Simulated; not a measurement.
# NaBH6N2: valence-band photoemission, part 2 of 4

What would valence photoemission of NaBH6N2 look like, and what sets its shape?

DFT, r2SCAN, plane-wave PAW, default files, scalar-relativistic (the session's first sound run).

So far: The starting structure; Self-consistent run, DOS and bands.

### Step 2. Self-consistent run, DOS and bands (continued)

The intensity has structure finer than the step of the table below, so its rows give means over 2 eV, whole bins alone (the curve runs from -24.2 to 1.41 eV). Peaks (eV: height): N K -6.2: 77.7, -1.1: 98.1, -0.5: 74.6, -0.1: 67.2; N K, E along x -8.0: 48.2, -6.2: 89.8, -4.6: 50.2, -1.1: 123; N K, E along y -7.2: 78.7, -1.1: 115, -0.5: 124, -0.1: 105; N K, E along z -13.9: 16.9, -6.2: 122, -1.0: 58.9, -0.5: 52.9; B K -4.5: 36.3, -2.6: 98.5, -1.1: 26.5.

Shapes are the site's partial DOS without matrix elements, which overweights lines from ligand s bands. The intensity by emission energy less the core level's binding energy, zero at the valence-band maximum; means over each step; 7 of 8 lines; values in % of the unpolarised maximum:

| emission energy less the core level's binding energy (eV) | N K | N K, E along x | N K, E along y | N K, E along z | B K | B K, E along x | B K, E along y |
| --- | --- | --- | --- | --- | --- | --- | --- |
| -22 | 0.304 | 0.208 | 0.374 | 0.329 | 0.214 | 0.175 | 0.154 |
| -20 | 1.88 | 0.737 | 2.80 | 2.11 | 1.40 | 1.13 | 0.763 |
| -18 | 1.38 | 0.651 | 1.91 | 1.58 | 0.947 | 0.794 | 0.495 |
| -16 | 0.761 | 0.831 | 0.381 | 1.07 | 0.304 | 0.448 | 0.131 |
| -14 | 5.42 | 7.04 | 0.599 | 8.62 | 2.07 | 3.99 | 0.554 |
| -12 | 1.20 | 1.42 | 0.570 | 1.62 | 0.352 | 0.575 | 0.160 |
| -10 | 1.92 | 2.15 | 1.68 | 1.93 | 0.262 | 0.293 | 0.215 |
| -8 | 29.8 | 28.1 | 34.1 | 27.1 | 1.87 | 1.19 | 2.69 |
| -6 | 37.8 | 38.3 | 22.3 | 52.9 | 6.47 | 8.17 | 2.00 |
| -4 | 16.2 | 21.7 | 18.9 | 7.97 | 21.1 | 15.4 | 19.0 |
| -2 | 27.2 | 31.6 | 34.3 | 15.7 | 53.8 | 59.4 | 64.9 |
| 0 | 35.9 | 30.0 | 52.4 | 25.3 | 7.91 | 3.84 | 10.7 |

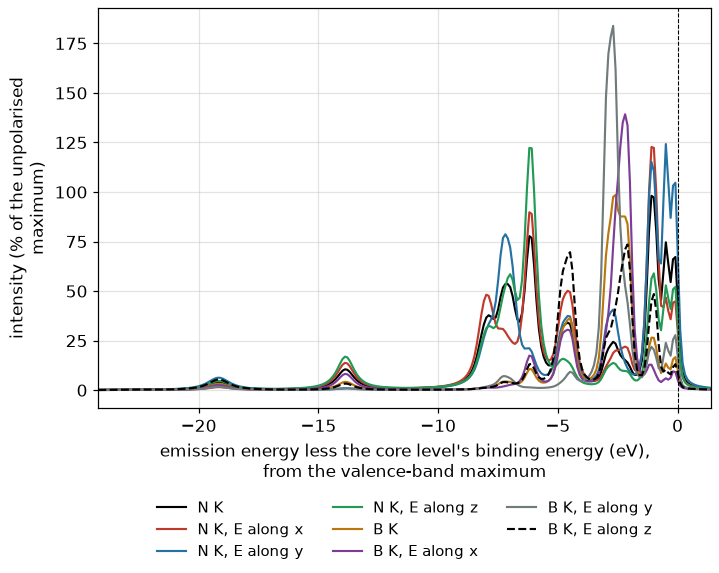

Intensity against emission energy less the core level's binding energy.

Sums over each group's atoms; left-over states aren't shared out by site. Site centres, by row:

| group | element | shell | occupied states | centre of occupied part (eV) | centre up to the window's top (eV) |
| --- | --- | --- | --- | --- | --- |
| Na | Na | 3s | 0.7765 | -5.003 | 6.148 |
| Na | Na | 2p | 23.91 | -22.65 | -22.65 |
| N | N | 2s | 10.74 | -14.98 | -9.201 |
| N | N | 2p | 32.83 | -4.883 | -1.74 |
| B | B | 2s | 3.104 | -8.283 | -2.412 |
| B | B | 2p | 10.34 | -3.672 | 1.482 |
| H | H | 1s | 21.46 | -6.055 | 0.07338 |

Window up to 12.4 eV. Shell moments, by row:

| element | shell | occupied states an atom | centre of occupied part (eV) | rms width of occupied part (eV) | centre up to the window's top (eV) | rms width up to the window's top (eV) |
| --- | --- | --- | --- | --- | --- | --- |
| B | 2s | 0.7759 | -8.283 | 3.328 | -2.412 | 8.546 |
| B | 2p | 2.586 | -3.672 | 3.501 | 1.482 | 6.811 |
| H | 1s | 0.8943 | -6.055 | 5.129 | 0.07338 | 8.378 |
| N | 2s | 1.343 | -14.98 | 5.469 | -9.201 | 11.01 |
| N | 2p | 4.104 | -4.883 | 4.028 | -1.74 | 6.876 |
| Na | 3s | 0.1941 | -5.003 | 5.646 | 6.148 | 4.792 |
| Na | 2p | 5.978 | -22.65 | 0.06232 | -22.65 | 0.06232 |
| Na | 3p* | 0.1675 | -4.759 | 4.226 | 9.175 | 2.974 |

The spectra weight each projected shell by its atomic cross section (Dirac–Hartree–Slater) and angular factor, for unpolarised light with the analyser at 54.7° from the beam. Broadening, on top of any smearing of the DOS itself: a Gaussian of 0.6 eV and a Lorentzian of 0.1 eV plus 0.05 times the binding energy (full widths), Fermi edge at 77 K. Curves are cut 10 eV under the photon energy, above any shell that the free atom's threshold puts out of reach, or at the lower edge of the window: 11.2 eV at 21.2 eV, 24.2 eV at 150 eV, 24.2 eV at 1486.7 eV and 24.2 eV at 8047.8 eV. A star in tables and legends marks shells that hold the states left over by the projection (0.6 % of the filled ones), a stand-in for orbitals that the files don't project on. Dipole terms alone, which is rough above 3 keV; no background, satellites or final-state effects.

Share of each shell in the spectrum's area (%), by photon energy:

| shell | 21.2 eV | 150 eV | 1486.7 eV | 8047.8 eV |
| --- | --- | --- | --- | --- |
| B 2s | 1.5 | 1.4 | 2.5 | 3.6 |
| B 2p | 10.7 | 0.7 | 0.1 | 0.0 |
| H 1s | 23.1 | 1.0 | 0.4 | 0.3 |
| N 2s | 0.0 | 11.0 | 34.5 | 63.0 |
| N 2p | 64.6 | 15.4 | 5.1 | 1.8 |
| Na 2p | 0.0 | 70.4 | 57.1 | 30.3 |

Cross sections used, in Mb an electron:

| shell | 21.2 eV | 150 eV | 1486.7 eV | 8047.8 eV |
| --- | --- | --- | --- | --- |
| B 2s | 0.80 | 0.050 | 1.4e-4 | 7.9e-7 |
| B 2p | 1.6 | 0.0076 | 2.4e-6 | 2.6e-9 |
| H 1s | 1.9 | 0.0055 | 3.0e-6 | 9.6e-9 |
| N 2s | - | 0.12 | 5.8e-4 | 4.1e-6 |
| N 2p | 3.1 | 0.053 | 2.8e-5 | 3.6e-8 |
| Na 2p | - | 0.35 | 4.4e-4 | 9.0e-7 |

At this level the gap is 4.77 eV on the path.

### Step 3. With PBEsol

This step: DFT, PBEsol, plane-wave PAW, default files, scalar-relativistic.

The run is repeated with PBEsol on the same cell, to see how much the levels hang on the functional.

Input file input.yaml:

```yaml
crystal:
  lattice:
    - [4.97456, 0.0, 0.0]
    - [0.0, 7.9607, 0.0]
    - [-4.3569432416, 0.0, 9.2730450743]
  atoms:
    - { symbol: Na, position: [0.6343, 0.59068, 0.82615] }
    - { symbol: Na, position: [0.3657, 0.09068, 0.67385] }
    - { symbol: Na, position: [0.3657, 0.40932, 0.17385] }
    - { symbol: Na, position: [0.6343, 0.90932, 0.32615] }
    - { symbol: "N", position: [0.2004, 0.9066, 0.8104] }
    - { symbol: "N", position: [0.7996, 0.4066, 0.6896] }
    - { symbol: "N", position: [0.7996, 0.0934, 0.1896] }
    - { symbol: "N", position: [0.2004, 0.5934, 0.3104] }
    - { symbol: "N", position: [0.42721, 0.80537, 0.92211] }
    - { symbol: "N", position: [0.57279, 0.30537, 0.57789] }
    - { symbol: "N", position: [0.57279, 0.19463, 0.07789] }
    - { symbol: "N", position: [0.42721, 0.69463, 0.42211] }
    - { symbol: B, position: [0.3295, 0.7408, 0.03695] }
    - { symbol: B, position: [0.6705, 0.2408, 0.46305] }
    - { symbol: B, position: [0.6705, 0.2592, 0.96305] }
    - { symbol: B, position: [0.3295, 0.7592, 0.53695] }
    - { symbol: H, position: [0.0614, 0.9564, 0.8521] }
    - { symbol: H, position: [0.9386, 0.4564, 0.6479] }
    - { symbol: H, position: [0.9386, 0.0436, 0.1479] }
    - { symbol: H, position: [0.0614, 0.5436, 0.3521] }
    - { symbol: H, position: [0.1314, 0.6342, 0.9836] }
    - { symbol: H, position: [0.8686, 0.1342, 0.5164] }
    - { symbol: H, position: [0.8686, 0.3658, 0.0164] }
    - { symbol: H, position: [0.1314, 0.8658, 0.4836] }
    - { symbol: H, position: [0.0699, 0.826, 0.73014] }
    - { symbol: H, position: [0.9301, 0.326, 0.76986] }
    - { symbol: H, position: [0.9301, 0.174, 0.26986] }
    - { symbol: H, position: [0.0699, 0.674, 0.23014] }
    - { symbol: H, position: [0.6073, 0.88349, 0.96728] }
    - { symbol: H, position: [0.3927, 0.38349, 0.53272] }
    - { symbol: H, position: [0.3927, 0.11651, 0.03272] }
    - { symbol: H, position: [0.6073, 0.61651, 0.46728] }
    - { symbol: H, position: [0.5446, 0.6762, 0.13717] }
    - { symbol: H, position: [0.4554, 0.1762, 0.36283] }
    - { symbol: H, position: [0.4554, 0.3238, 0.86283] }
    - { symbol: H, position: [0.5446, 0.8238, 0.63717] }
    - { symbol: H, position: [0.227, 0.8558, 0.0866] }
    - { symbol: H, position: [0.773, 0.3558, 0.4134] }
    - { symbol: H, position: [0.773, 0.1442, 0.9134] }
    - { symbol: H, position: [0.227, 0.6442, 0.5866] }
kpoints:
  mp_grid: { grid: [4, 4, 2] }
  band_path:
    path:
      - [0.0, 0.0, 0.0]
      - [0.0, 0.5, 0.0]
      - [0.0, 0.5, 0.5]
      - [0.0, 0.0, 0.5]
      - [0.0, 0.0, 0.0]
      - [-0.5, 0.0, 0.5]
      - [-0.5, 0.5, 0.5]
      - [0.0, 0.5, 0.0]
      - [-0.5, 0.5, 0.0]
      - [-0.5, 0.0, 0.0]
    npoints: 6
scf:
  occupations: { method: fermi_dirac, width: 0.02 }
  n_extra_bands: 40
hamiltonian:
  xc: pbesol
  pseudopotentials: { kind: paw }
output:
  forces: true
  stress: true
  dos:
    projected:
      site_lists:
        Na: [0, 1, 2, 3]
        "N": [4, 5, 6, 7, 8, 9, 10, 11]
        B: [12, 13, 14, 15]
        H: [16, 17, 18, 19, 20, 21, 22, 23, 24, 25, 26, 27, 28, 29, 30, 31, 32, 33, 34, 35, 36, 37, 38, 39]
    de: 0.05
    e_range: [-30, 12]
    nscf_kmesh: { grid: [8, 4, 4] }
  fatbands: true
```

Run with:

```bash
dft run input.yaml --threads 4 --pin off --max-ram 8192MiB --backend cpu --events-out ev --progress --plain --runs-dir out
```

Numbers of over 12 decimals in the logs are rounded to 6 here.

Log:

```text
[...]
Crystal: 40 atoms, lattice volume = 367.222 Å³
Basis set: ecut = 420 eV, 7223 PW (Γ), exchange–correlation on 72×108×144 points (8 copies of the dense FFT grid, shifted against one another)
Bands: 96, of which v1, the nominal top of the filled ones, is band 56 counted from 1 (55 counted from 0)
Symmetry: 4 space group operations
[...]
k-points: 18 of 32
[...]
SCF iter   1: F=—  HF=-9927.554012 eV  |F-HF|=—  |Δ(HF+E_count)|=         —  Δρ=6.84e-3  dr2=1.47e-1  ethr=1.77e-3  ⟨swp⟩=6.0  Hψ=7710  notcnv=0  defer=196
[...]
SCF iter   8: F=-9927.509458 eV  HF=-9927.509458 eV  |F-HF|=1.09e-9  |Δ(HF+E_count)|=   1.19e-7  Δρ=3.99e-6  dr2=5.85e-8  ethr=8.93e-11  ⟨swp⟩=13.4  Hψ=10049  notcnv=0
SCF 1 converged in 8 iterations: F = -9927.509458 eV  dr2 = 5.85e-8
[...]
NSCF: frozen V_eff on 55 k-points
[...]
SCF converged after 8 iterations
Free energy (F): -9927.509458 eV
[...]
Internal energy: -9927.509458 eV  (E = F + TS)
E sigma→0 (E₀):  -9927.509458 eV
Fermi energy:    2.676819 eV
[...]
--- Forces (eV/Å), atoms counted from 1 ---
  atom   1  Na    -0.05879563     0.02898699     0.00511955
  atom   2  Na     0.05879563     0.02898699    -0.00511955
  atom   3  Na     0.05879563    -0.02898699    -0.00511955
  atom   4  Na    -0.05879563    -0.02898699     0.00511955
  atom   5  N      0.17297188    -0.25586997     0.33051865
  atom   6  N     -0.17297188    -0.25586997    -0.33051865
  atom   7  N     -0.17297188     0.25586997    -0.33051865
  atom   8  N      0.17297188     0.25586997     0.33051865
  atom   9  N     -0.35359302     0.16723317    -0.21695677
  atom  10  N      0.35359302     0.16723317     0.21695677
  atom  11  N      0.35359302    -0.16723317     0.21695677
  atom  12  N     -0.35359302    -0.16723317    -0.21695677
  atom  13  B      0.17810777     0.10226971    -0.21800321
  atom  14  B     -0.17810777     0.10226971     0.21800321
  atom  15  B     -0.17810777    -0.10226971     0.21800321
  atom  16  B      0.17810777    -0.10226971    -0.21800321
  atom  17  H     -0.05533117    -0.01095951     0.05034428
  atom  18  H      0.05533117    -0.01095951    -0.05034428
  atom  19  H      0.05533117     0.01095951    -0.05034428
  atom  20  H     -0.05533117     0.01095951     0.05034428
  atom  21  H     -0.02929283    -0.09534996     0.00791605
  atom  22  H      0.02929283    -0.09534996    -0.00791605
  atom  23  H      0.02929283     0.09534996    -0.00791605
  atom  24  H     -0.02929283     0.09534996     0.00791605
  atom  25  H     -0.01949866    -0.07313694    -0.02160119
  atom  26  H      0.01949866    -0.07313694     0.02160119
  atom  27  H      0.01949866     0.07313694     0.02160119
  atom  28  H     -0.01949866     0.07313694    -0.02160119
  atom  29  H      0.03430117     0.08235020     0.02529875
  atom  30  H     -0.03430117     0.08235020    -0.02529875
  atom  31  H     -0.03430117    -0.08235020    -0.02529875
  atom  32  H      0.03430117    -0.08235020     0.02529875
  atom  33  H      0.08291058    -0.01868724     0.07919405
  atom  34  H     -0.08291058    -0.01868724    -0.07919405
  atom  35  H     -0.08291058     0.01868724    -0.07919405
  atom  36  H      0.08291058     0.01868724     0.07919405
  atom  37  H     -0.06308576     0.07016741     0.02956455
  atom  38  H      0.06308576     0.07016741    -0.02956455
  atom  39  H      0.06308576    -0.07016741    -0.02956455
  atom  40  H     -0.06308576    -0.07016741     0.02956455
  max |Σ_I F_I| component: 8.33e-17 eV/Å
--- Stress (GPa, compression-positive) ---
       -0.268208      -0.000000      -0.033872
       -0.000000      -0.505669       0.000000
       -0.033877       0.000000      -1.229439
  P = ⅓ Tr σ = -0.6678 GPa (-6.678 kbar)
--- Band table (eV; the first three rows and the last of 18) ---
  k-point 0: bands = [... 52 lower, 0.1517, 0.1552, 0.4175, 0.6119, 4.8592, 5.3455, 5.4158, 5.6390, ... 36 higher]
  k-point 1: bands = [... 52 lower, 0.1200, 0.1200, 0.5149, 0.5149, 4.9913, 4.9913, 5.9475, 5.9475, ... 36 higher]
  k-point 2: bands = [... 52 lower, 0.1427, 0.1491, 0.4590, 0.5963, 4.9954, 5.4350, 5.4815, 5.4961, ... 36 higher]
  k-point 17: bands = [... 52 lower, 0.1487, 0.1487, 0.3544, 0.3544, 5.4370, 5.4370, 5.8172, 5.8172, ... 36 higher]
```

It took 44 s on 4 threads of Intel Xeon at 2.60GHz (Ice Lake), shared host; peak memory 1.6 GiB; 2.9 min of CPU time.

Numbers from this step:

- free energy: -9927.5095 eV
- Fermi energy: 2.677 eV
- pressure: -0.6678 GPa
- gap on the k-mesh: 4.119 eV
- share of occupied states in no projected shell: 0.0055 of the occupied states in the window
- gap on the path: 4.166 eV
- least direct gap on the path: 4.179 eV
- valence top on path: 6.00e-4 eV

Electronic bands along the path, in eV, zero at the valence-band maximum; v1 is the highest filled band, c1 the lowest empty one:

| point | v4 | v3 | v2 | v1 | c1 | c2 | c3 | c4 |
| --- | --- | --- | --- | --- | --- | --- | --- | --- |
| Γ | -0.46 | -0.46 | -0.19 | 0.00 | 4.25 | 4.73 | 4.80 | 5.03 |
| Z | -0.47 | -0.47 | -0.07 | -0.07 | 4.67 | 4.67 | 4.91 | 4.91 |
| D | -0.47 | -0.47 | -0.09 | -0.09 | 4.67 | 4.67 | 4.78 | 4.78 |
| B | -0.49 | -0.49 | -0.10 | -0.10 | 4.38 | 4.38 | 5.34 | 5.34 |
| Γ | -0.46 | -0.46 | -0.19 | 0.00 | 4.25 | 4.73 | 4.80 | 5.03 |
| A | -0.56 | -0.56 | -0.10 | -0.10 | 4.49 | 4.49 | 5.29 | 5.29 |
| E | -0.46 | -0.46 | -0.26 | -0.26 | 4.83 | 4.83 | 5.21 | 5.21 |
| Z | -0.47 | -0.47 | -0.07 | -0.07 | 4.67 | 4.67 | 4.91 | 4.91 |
| C2 | -0.51 | -0.51 | -0.19 | -0.19 | 4.72 | 4.72 | 5.22 | 5.22 |
| Y2 | -0.60 | -0.43 | -0.16 | -0.06 | 4.48 | 4.86 | 5.00 | 5.01 |

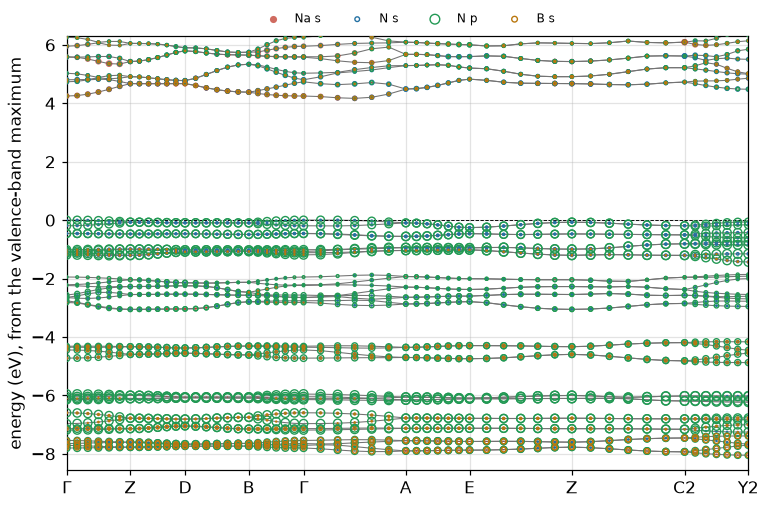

Electronic bands along the path; dots are coloured as in the legend, and their area grows with the weight.

Simulated valence spectra by photon energy, shown to 13 eV, since a deeper line would dwarf them at some energies; the 100 % can be that line's tail at the edge; this run's widths, added to any smearing of the DOS itself: Gaussian 0.2 eV, Lorentzian 0.2 eV. The intensity by binding energy, zero at the valence-band maximum; values in % of the maximum within 13 eV:

| binding energy (eV) | 21.2 eV | 100 eV | 1486.7 eV | 2984.3 eV | 5950 eV |
| --- | --- | --- | --- | --- | --- |
| 0 | 36.7 | 37.2 | 7.78 | 6.71 | 6.31 |
| 2 | 48.8 | 21.7 | 3.66 | 3.10 | 2.89 |
| 4 | 12.6 | 11.1 | 3.72 | 3.37 | 3.22 |
| 6 | 82.0 | 82.0 | 6.78 | 3.96 | 2.81 |
| 8 | 30.0 | 30.8 | 8.61 | 7.25 | 6.56 |
| 10 | 0.620 | 1.04 | 0.496 | 0.449 | 0.425 |
| 12 | - | 2.22 | 2.30 | 2.26 | 2.24 |

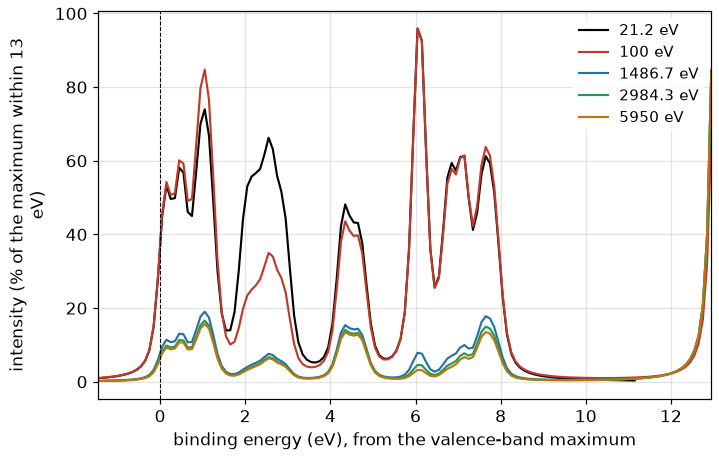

Intensity against binding energy.

Spectra as before, but with a recipe of its own (widths, and in some runs the light), which changes peak heights and what is resolved: Gaussian 0.2 eV, Lorentzian 0.2 eV plus 0 times the binding energy, linear light, analyser at 10°, Fermi edge at 77 K; some photon energies differ too.

The two runs compared:

| quantity | this run | base run | difference |
| --- | --- | --- | --- |
| gap on the path (eV) | 4.1664 | 4.7735 | -0.607 |
| least direct gap on the path (eV) | 4.1791 | 4.7881 | -0.609 |
| gap on the k-mesh (eV) | 4.1190 | 4.7376 | -0.619 |

The two runs differ clearly in the gap on the k-mesh: 4.12 eV against 4.74 eV.

At this level the gap is 4.17 eV on the path.

(Continued in part 3 of 4.)

[Logs are printed without paths, hosts, clocks, repeated set-up lines and the standing remarks that a program may print on its own settings, such as how far it seeks lower states.]

[Hosts, paths, dates, database ids (printed as entryN), source tags and the programs' standing remarks are cut or masked in the printed files.]

[Maps of the electrostatic potential energy from the program leave out the sawtooth potential of an applied field or a dipole correction, so their vacuum need not be flat; work functions include it.]

[Peak lists hold at most the 14 tallest peaks of each spectrum; further lines can be left out.]
